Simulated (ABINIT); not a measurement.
# Band structure of WO₃

WO₃, cubic, space group Pm3̄m (No. 221); a = 3.806 Å. The bands below were taken from an LDA calculation by ABINIT (a plane-wave cutoff of 980 eV). Dots are the computed points. Zero is the top of the valence band.

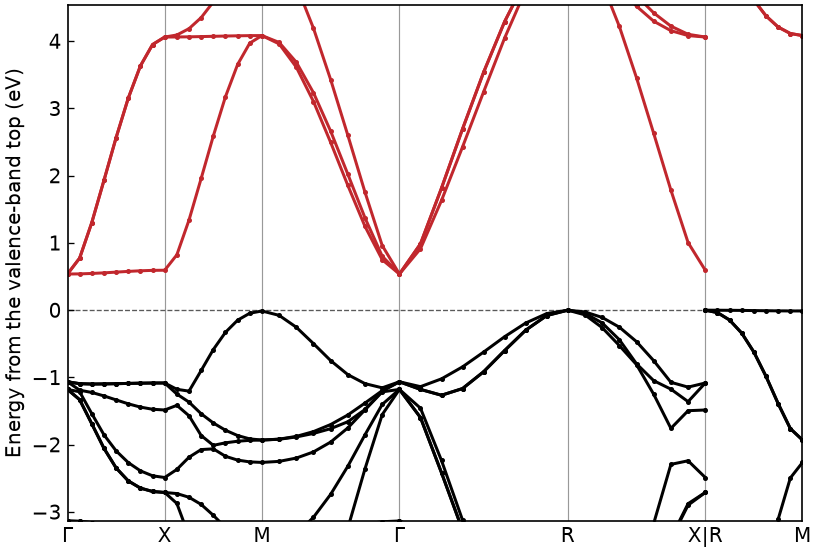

On the lines shown, the highest filled state is at R, the lowest empty one at Γ. The gap between them is 0.54 eV and indirect; the smallest vertical gap is 1.60 eV, at Γ. Another maximum, at M, lies only 12 meV lower. Spin–orbit coupling is left out; with W in the crystal it would split and shift some of these bands, gaps included. The structure is taken as given: this run doesn't tell whether it is the form that the compound takes at room conditions.

Wall times in the study that this comes from, which may hold more runs than are used here (ABINIT, LDA, WO3, 4 atoms, cutoff 36 Ha), all on 4 MPI ranks of Arm Neoverse V1, shared host:

| run | k-mesh | wall time |
| --- | --- | --- |
| SCF | 6×6×6 | 21 s |
| bands | – | 27 s |

Each time is that of one step. Some steps read the files of earlier runs, which need not all be listed here.
